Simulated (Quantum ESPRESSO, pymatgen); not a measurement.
# The cell of LaB₆ by seven functionals, against the measured one

LaB₆ (space group Pm3̄m, No. 221), with a = 4.157 Å, as measured (doi:10.1107/S0108768110011845). The cell and the atoms were relaxed at zero pressure with seven functionals in Quantum ESPRESSO.

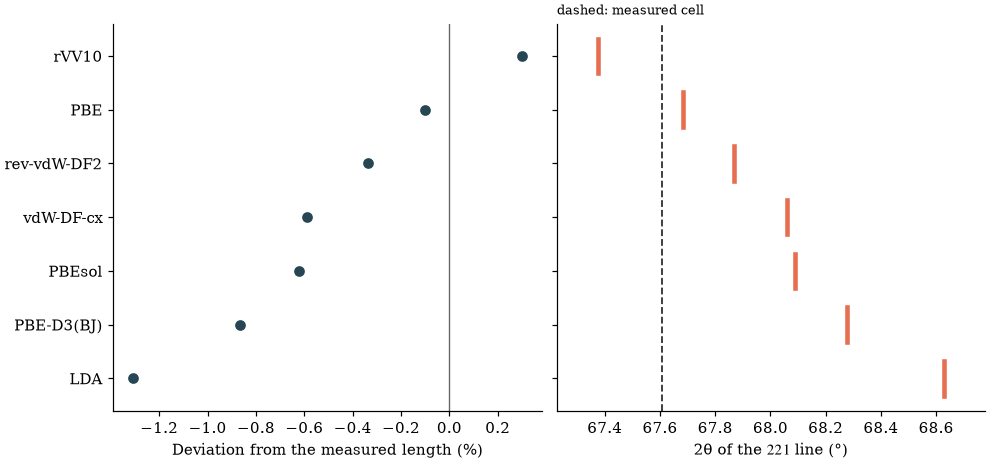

PBE comes closest to the measured volume (−0.3 %); LDA gives the smallest cell (−3.9 %) and rVV10 the largest (+0.9 %). LDA, PBEsol and PBE follow in their usual order: LDA binds most strongly, PBE least. The dispersion correction in PBE-D3(BJ) makes the cell's volume 2.3 % smaller than with PBE alone. In a powder pattern that matters: with Cu Kα radiation (1.5418 Å) the (221) line stands at 67.61° for the measured cell and between 67.38° and 68.63° for the computed ones, a smaller cell giving the larger angle. The computed cells leave out thermal expansion and zero-point motion, which usually make a real cell slightly larger; the temperature of the measurement isn't recorded.

```
 functional  a (Å)  volume (%)
   measured  4.157            
        LDA  4.103        −3.9
 PBE-D3(BJ)  4.121        −2.6
     PBEsol  4.131        −1.9
  vdW-DF-cx  4.133        −1.8
rev-vdW-DF2  4.143        −1.0
        PBE  4.153        −0.3
      rVV10  4.170        +0.9
```

Measured cost of the runs behind these results (LaB6), on shared hosts:

| program | run | level | atoms | k-mesh | cutoff | hardware | wall time |
| --- | --- | --- | --- | --- | --- | --- | --- |
| pymatgen | X-ray powder pattern | – | – | – | – | 4 threads of Arm Neoverse V1 | 2.2 s |
| Quantum ESPRESSO's pw.x | cell relaxation | PBE | 7 | 8×8×8 | 544.2 eV | 4 MPI ranks of Arm Neoverse V1 | 39 s |
| Quantum ESPRESSO's pw.x | cell relaxation | PBEsol | 7 | 8×8×8 | 544.2 eV | 4 MPI ranks of Arm Neoverse V1 | 45 s |
| Quantum ESPRESSO's pw.x | cell relaxation | LDA | 7 | 8×8×8 | 544.2 eV | 4 MPI ranks of Arm Neoverse V1 | 44 s |
| Quantum ESPRESSO's pw.x | cell relaxation | PBE-D3(BJ) | 7 | 8×8×8 | 544.2 eV | 4 MPI ranks of Arm Neoverse V1 | 43 s |
| Quantum ESPRESSO's pw.x | cell relaxation | vdW-DF-cx | 7 | 8×8×8 | 544.2 eV | 4 MPI ranks of Arm Neoverse V1 | 59 s |
| Quantum ESPRESSO's pw.x | cell relaxation | rVV10 | 7 | 8×8×8 | 544.2 eV | 4 MPI ranks of Arm Neoverse V1 | 58 s |
| Quantum ESPRESSO's pw.x | cell relaxation | rev-vdW-DF2 | 7 | 8×8×8 | 544.2 eV | 4 MPI ranks of Arm Neoverse V1 | 68 s |

[This study's Quantum ESPRESSO runs used version 7.5.]
